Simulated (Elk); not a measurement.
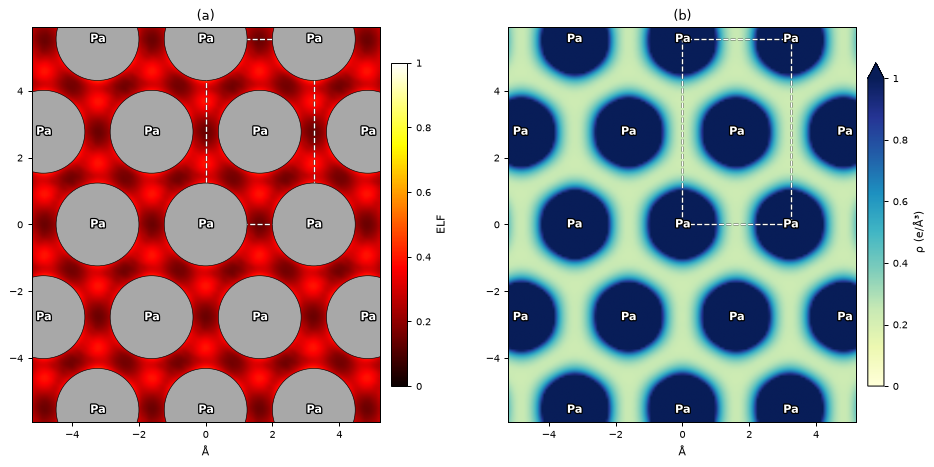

*Pa. (a) ELF; (b) total electron density on the (11̄0) plane of the conventional cell. Grey discs cover the atomic cores in the ELF map.*

Space group I4/mmm.

Level of theory: Elk Kohn-Sham DFT of a periodic cell, PBE, APW+lo converged (Elk 11.2.3 (patched build)).

Read the bonding off the picture.

Answer. The section cuts through Pa sites.
Pa–Pa (3.21 Å): the density is about 0.25 e/Å³ at the midpoint; the ELF is about 0.15 at the midpoint: no shared electron pair shows on this line.
Between the atoms the lowest density in this plane is 0.23 e/Å³.

Cost: the PBE single point behind this took 19 s on 4 threads of Intel Xeon 6975P-C (Granite Rapids). Command: `OMP_NUM_THREADS=4 elk`. The host was shared with other jobs.
